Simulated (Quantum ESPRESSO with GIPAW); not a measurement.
# Si₃N₄: ²⁹Si shift tensor and powder pattern

Si₃N₄, hexagonal, space group P6₃/m (No. 176). The magnetic shielding tensors come from a GIPAW calculation (PBEsol, Quantum ESPRESSO), after the atoms had been relaxed in the given cell. The plot shows what the Si site would give in a powder that doesn't spin, from the shielding tensor alone; couplings to other nuclei are left out, and 0.44 ppm of broadening is added. No reference line is used, so all values count from the isotropic shift.

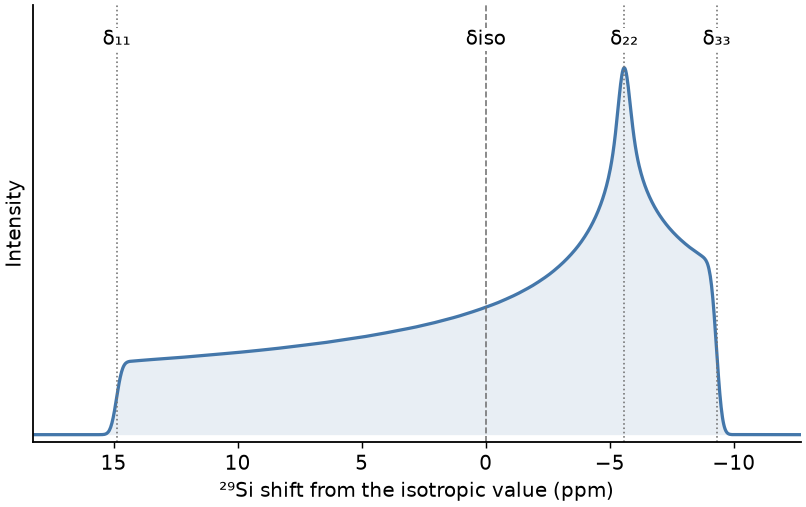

**At which shifts do the tensor's principal values lie?** 14.9, −5.6 and −9.3 ppm: the two ends and the peak between them.

**Where would the line stand under fast magic-angle spinning?** At zero, their mean.

**How large is the span?** 24.2 ppm.

Each Si atom has four N at 1.73 to 1.74 Å.

Wall times in the study that this comes from, which may hold more runs than are used here (PBEsol, Si3N4, 14 atoms, k-mesh 3×3×7, cutoff 55 Ry), all on 4 MPI ranks of Arm Neoverse V1, shared host:

| program | run | wall time |
| --- | --- | --- |
| Quantum ESPRESSO's pw.x | SCF | 45 s |
| Quantum ESPRESSO's gipaw.x | NMR shieldings | 8.3 min |

Each time is that of one step. Some steps read the files of earlier runs, which need not all be listed here.

[This study's Quantum ESPRESSO runs used a patched development version (8.0dev).]
